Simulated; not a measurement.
Single-point calculation of HgBr

HgBr (I4/mmm, 4 atoms in the cell), computed with DFT, PBEsol, paw_fr, spin-orbit coupling.

The structure derives from an entry of the Crystallography Open Database. Figures and captions count atoms from 1; the log counts them from 0 in places.

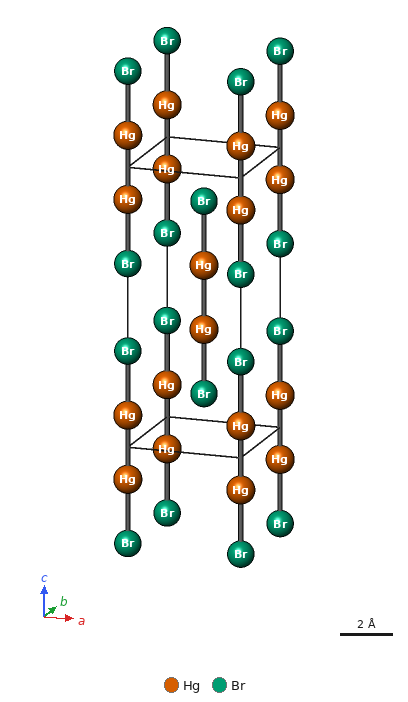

*The structure (ball-and-stick view of the cell 2 times as large as that of the calculation, set on its symmetry axes, seen slightly off an axis).*

Near neighbours in the crystal (not all of them lie inside the picture): Hg has 1 Br at 2.58 Å and 1 Hg at 2.58 Å; Br has 1 Hg at 2.58 Å.

### Input file
```yaml
crystal:
  lattice:
    - [-2.3159736163, 2.3159736163, 5.6275490494]
    - [2.3159736163, -2.3159736163, 5.6275490494]
    - [2.3159736163, 2.3159736163, -5.6275490494]
  atoms:
    - { symbol: Hg, position: [0.1145163821, 0.1145163821, 0.0] }
    - { symbol: Hg, position: [0.8854836179, 0.8854836179, 0.0] }
    - { symbol: Br, position: [0.343717377, 0.343717377, 0.0] }
    - { symbol: Br, position: [0.656282623, 0.656282623, 0.0] }
basis:
  ecutwfc: 500
  ecutrho_ratio: 4
kpoints:
  mp_grid: { grid: [10, 10, 10] }
hamiltonian:
  xc: pbesol
  pseudopotentials: { kind: paw_fr }
scf:
  occupations: { method: gaussian, width: 0.05 }
  lower_state_search: standard
output:
  forces: true
  stress: true
magnetization:
  noncollinear: true
  spin_orbit: true
```

Hardware: 4 threads of AMD EPYC (Zen 3), 32 GiB of memory available, shared host.

Launch command:
```bash
dft run input.yaml --threads 4 --pin off --max-ram 9216MiB --backend cpu --events-out ev --progress --plain --runs-dir out
```

### Log
```
Engine: dft, x86_64-unknown-linux-gnu
Pseudopotentials: kind: paw_fr
Pseudopotential: Hg, paw_fr, valence charge 20, recommended cutoff 420 eV (normal), Hg.paw#standard-fr
Pseudopotential: Br, paw_fr, valence charge 7, recommended cutoff 420 eV (normal), Br.paw#standard-fr
Functional definition: PBEsol
  exchange = pbesol_x
  correlation = pbesol_c
non-collinear run that drives no moment, with spin-orbit: no starting moment large enough to seed its density (crystal.atoms[].spin), no starting occupations that ask for one, no magnetisation constraint and no magnetic field, so the semilocal B_xc is pinned to zero
Crystal: 4 atoms, lattice volume = 120.739 Å³
Basis set: ecut = 500 eV, 3065 PW (Γ), exchange–correlation on 96×96×96 points (8 copies of the dense FFT grid, shifted against one another)
Bands: 66, of which v1, the nominal top of the filled ones, is band 54 counted from 1 (53 counted from 0)
Symmetry: 16 space group operations + 16 with time reversal
Magnetic group: BNS 139.532 (UNI 1192), of the structure as read, at distance tolerance 4.9e-5 Å
k-points: 102 of 1000
Projection manifold: j_resolved (fully-relativistic pseudo-atomic orbitals)
Non-local potential: Hg, projectors of the file, l = 0: 3, l = 1: 4, l = 2: 4, l = 3: 2
Non-local potential: Br, projectors of the file, l = 0: 2, l = 1: 4, l = 2: 4
PAW form: soft (Blöchl's): semilocal exchange-correlation on the pseudo side does not see the compensation charge
PAW frozen core: Hg, regenerated for the run's functional, and the local potential with it (the file was generated under x = pbe(κ = 0.804, μ = 0.2195149727645171), c = pbe(β = 0.06672455060314922))
PAW frozen core: Br, regenerated for the run's functional, and the local potential with it (the file was generated under x = pbe(κ = 0.804, μ = 0.2195149727645171), c = pbe(β = 0.06672455060314922))
PAW one-centre angular grid: Hg, 590 points (default); XC on 64 Gauss nodes
PAW one-centre angular grid: Br, 110 points (default); XC on 64 Gauss nodes
Initial density: superposition of atomic densities (chi_scale 0.1, normalization cell, long waves kept (reshape's long-wave potential 0.04 eV rms))
Initial wavefunctions: pseudopotential atomic-orbital guess
Functional: x = pbesol(κ = 0.804, μ = 0.12345679012345678), c = pbesol(β = 0.046)
SCF iter   1: F=—  HF=-32891.606326 eV  |F-HF|=—  |Δ(HF+E_count)|=         —  Δρ=3.16e-2  dr2=2.21e0  dr2_m=0.00e0 (ungated)  ethr=3.10e-3  |M|=0.00e0 ∫|m|=0.00e0 μB  |m|>n=0.0e0 m-floor=0.0e0 τ_xc=0.0e0  β_m=0.30  ⟨swp⟩=9.0  Hψ=16426  notcnv=0  defer=96
preconditioner: auto → Resta (q_TF=auto, 2.386 Å⁻¹)  ε∞=4.7  [insulator: Δε(μ)=1.681 eV  Ē_g=10.836 eV  σ=0.050 eV  W_gap=1.00  n_scr=32 (ndim 8)  ℏωp=20.8 eV  f_vac=0.069  D(μ)=0.00/eV (n_scr^D=0)  ε∞_Penn≈4.7]
spin=Noncollinear: Resta preconditioning applied to the charge; magnetization (m_x, m_y, m_z) channels mix plain (no charge-response kernel on spin).
SCF iter   2: F=—  HF=-32891.157445 eV  |F-HF|=—  |Δ(HF+E_count)|=   4.49e-1  Δρ=2.01e-2  dr2=9.09e-1  dr2_m=0.00e0 (ungated)  ethr=3.10e-3  |M|=0.00e0 ∫|m|=0.00e0 μB  |m|>n=0.0e0 m-floor=0.0e0 τ_xc=0.0e0  β_m=0.55  ⟨swp⟩=2.5  Hψ=4196  notcnv=0  defer=690
SCF iter   3: F=—  HF=-32890.936119 eV  |F-HF|=—  |Δ(HF+E_count)|=   2.21e-1  Δρ=6.22e-3  dr2=3.39e-2  dr2_m=0.00e0 (ungated)  ethr=1.68e-3  |M|=0.00e0 ∫|m|=0.00e0 μB  |m|>n=0.0e0 m-floor=0.0e0 τ_xc=0.0e0  β_m=0.78  ⟨swp⟩=3.0  Hψ=5287  notcnv=0  defer=692
SCF iter   4: F=—  HF=-32890.932705 eV  |F-HF|=—  |Δ(HF+E_count)|=   3.41e-3  Δρ=2.39e-3  dr2=1.41e-2  dr2_m=0.00e0 (ungated)  ethr=6.27e-5  |M|=0.00e0 ∫|m|=0.00e0 μB  |m|>n=0.0e0 m-floor=0.0e0 τ_xc=0.0e0  β_m=0.73  ⟨swp⟩=2.5  Hψ=6945  notcnv=0  defer=710
SCF iter   5: F=—  HF=-32890.929138 eV  |F-HF|=—  |Δ(HF+E_count)|=   3.57e-3  Δρ=7.36e-4  dr2=1.53e-3  dr2_m=0.00e0 (ungated)  ethr=2.62e-5  |M|=0.00e0 ∫|m|=0.00e0 μB  |m|>n=0.0e0 m-floor=0.0e0 τ_xc=0.0e0  β_m=0.86  ⟨swp⟩=2.0  Hψ=4698  notcnv=0  defer=710
SCF iter   6: F=—  HF=-32890.928775 eV  |F-HF|=—  |Δ(HF+E_count)|=   3.63e-4  Δρ=1.66e-4  dr2=4.04e-5  dr2_m=0.00e0 (ungated)  ethr=2.83e-6  |M|=0.00e0 ∫|m|=0.00e0 μB  |m|>n=0.0e0 m-floor=0.0e0 τ_xc=0.0e0  β_m=0.90  ⟨swp⟩=2.0  Hψ=4743  notcnv=0  defer=710
SCF iter   7: F=—  HF=-32890.928866 eV  |F-HF|=—  |Δ(HF+E_count)|=   9.08e-5  Δρ=6.53e-5  dr2=6.08e-6  dr2_m=0.00e0 (ungated)  ethr=7.48e-8  |M|=0.00e0 ∫|m|=0.00e0 μB  |m|>n=0.0e0 m-floor=0.0e0 τ_xc=0.0e0  β_m=0.95  ⟨swp⟩=2.2  Hψ=5438  notcnv=0  defer=710
SCF iter   8: F=—  HF=-32890.928866 eV  |F-HF|=—  |Δ(HF+E_count)|=   8.33e-8  Δρ=1.02e-5  dr2=1.97e-7  dr2_m=0.00e0 (ungated)  ethr=1.13e-8  |M|=0.00e0 ∫|m|=0.00e0 μB  |m|>n=0.0e0 m-floor=0.0e0 τ_xc=0.0e0  β_m=0.97  ⟨swp⟩=2.8  Hψ=6026  notcnv=0  defer=710
SCF iter   9: F=-32890.928866 eV  HF=-32890.928866 eV  |F-HF|=2.61e-8  |Δ(HF+E_count)|=   2.94e-7  Δρ=2.91e-6  dr2=1.83e-8  dr2_m=0.00e0 (ungated)  ethr=1.85e-10  |M|=0.00e0 ∫|m|=0.00e0 μB  |m|>n=0.0e0 m-floor=0.0e0 τ_xc=0.0e0  ⟨swp⟩=4.0  Hψ=10849  notcnv=0
SCF 1 converged in 9 iterations: F = -32890.928866 eV  dr2 = 1.83e-8
  greatest PAW one-centre occupation: 1.000 electrons in one spin orbital (limit 2), on the Hg atom at site 1 (counted from 0), in its partial waves of l = 0
```

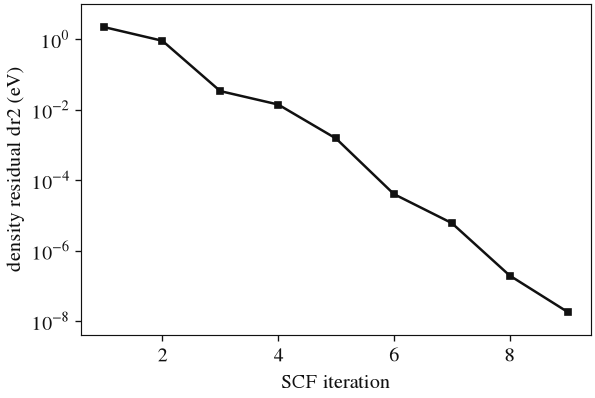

*Convergence of the self-consistent field: density residual dr2 against the SCF iteration.*

The residual falls at every step.

```
SCF converged after 9 iterations
Magnetization: |M| = 0.0000 μB,  M = (+0.0000, +0.0000, +0.0000) μB
Absolute magnetization: 0.0000 μB (∫|m|)
  site 0: m = (+0.0000, +0.0000, +0.0000) μB, |m| = 0.0000 μB  (R = 1.06 Å)
  site 1: m = (+0.0000, +0.0000, +0.0000) μB, |m| = 0.0000 μB  (R = 1.06 Å)
  site 2: m = (+0.0000, +0.0000, +0.0000) μB, |m| = 0.0000 μB  (R = 1.06 Å)
  site 3: m = (+0.0000, +0.0000, +0.0000) μB, |m| = 0.0000 μB  (R = 1.06 Å)
Free energy (F): -32890.928866 eV
Harris-Foulkes:  -32890.928866 eV  (|F-HF|=2.61e-8)
Internal energy: -32890.928866 eV  (E = F + TS)
E sigma→0 (E₀):  -32890.928866 eV
Fermi energy:    6.803978 eV
--- Per-component energies (eV) ---
  E_band       = -1086.058513
  E_kinetic    = 1473.369881
  E_local      = -7562.586684  (includes V_loc(G=0)·N_el)
  E_nonlocal   = 263.999682
  E_hartree    = 3182.937406
  E_xc         = -958.991852
  E_vxc        = -728.611818  (∫ρ·V_xc dr)
  E_paw        = -24066.881355  (= ΣΔE_a)
  E_vpaw       = -898.108834  (= ΣTr[D̂ρ^β])
  E_aug_tail   = 0.000726  (compensation charges beyond the density's cutoff)
  E_ewald      = -5223.630552
  E_core_change = 0.853881  (= ΣΔE_core)
  E_smearing   = -0.000000  (= −TS)
  E_closure    = 0.000000  (closes the sum)
  Σ components = -32890.928866   (vs F -32890.928866, Δ=0.00e0)
--- Forces (eV/Å), atoms counted from 1 ---
  atom   1  Hg    -0.00000000     0.00000000     0.12406088
  atom   2  Hg     0.00000000     0.00000000    -0.12406088
  atom   3  Br    -0.00000000    -0.00000000    -0.15057467
  atom   4  Br     0.00000000    -0.00000000     0.15057467
  max |Σ_I F_I| component: 5.51e-17 eV/Å
--- Stress (GPa, compression-positive) ---
       -0.399945      -0.000000       0.000000
       -0.000000      -0.399945      -0.000000
        0.000000       0.000000      -1.804757
  P = ⅓ Tr σ = -0.8682 GPa (-8.682 kbar)
```

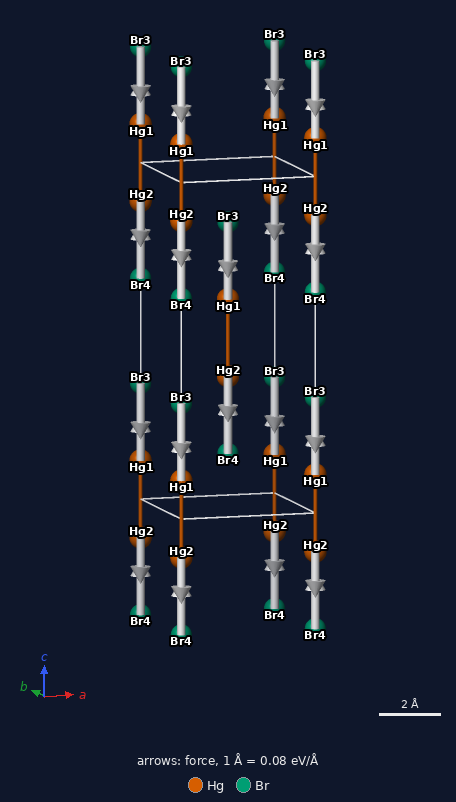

*Forces on the atoms as white arrows (ball-and-stick view of the cell 2 times as large as that of the calculation, set on its symmetry axes, seen slightly off an axis; atoms are numbered from 1 in the order of the input).*

The largest act on Br3, Br4 (0.15 eV/Å); Hg1, Hg2 (0.12 eV/Å). The geometry is not a stationary point of this energy.

### Key numbers

- outcome: converged
- space group (tolerance 0.01 Å): I4/mmm (139)
- electrons treated: 54
- free energy: −32890.9289 eV
- Fermi energy: 6.804 eV
- net moment of the cell: 0.00 μB
- integrated absolute moment: 0.00 μB
- pressure: −0.87 GPa
- largest force (length of the vector): 0.151 eV/Å
- wall time: 36 s (CPU time 2.3 min)
- peak memory: 1.8 GiB

### Remarks

Settings chosen away from the usual ones: hamiltonian.pseudopotentials = {"kind": "paw_fr"}, magnetization = {"noncollinear": true, "spin_orbit": true}, scf.lower_state_search = "standard", hamiltonian.xc = "pbesol".
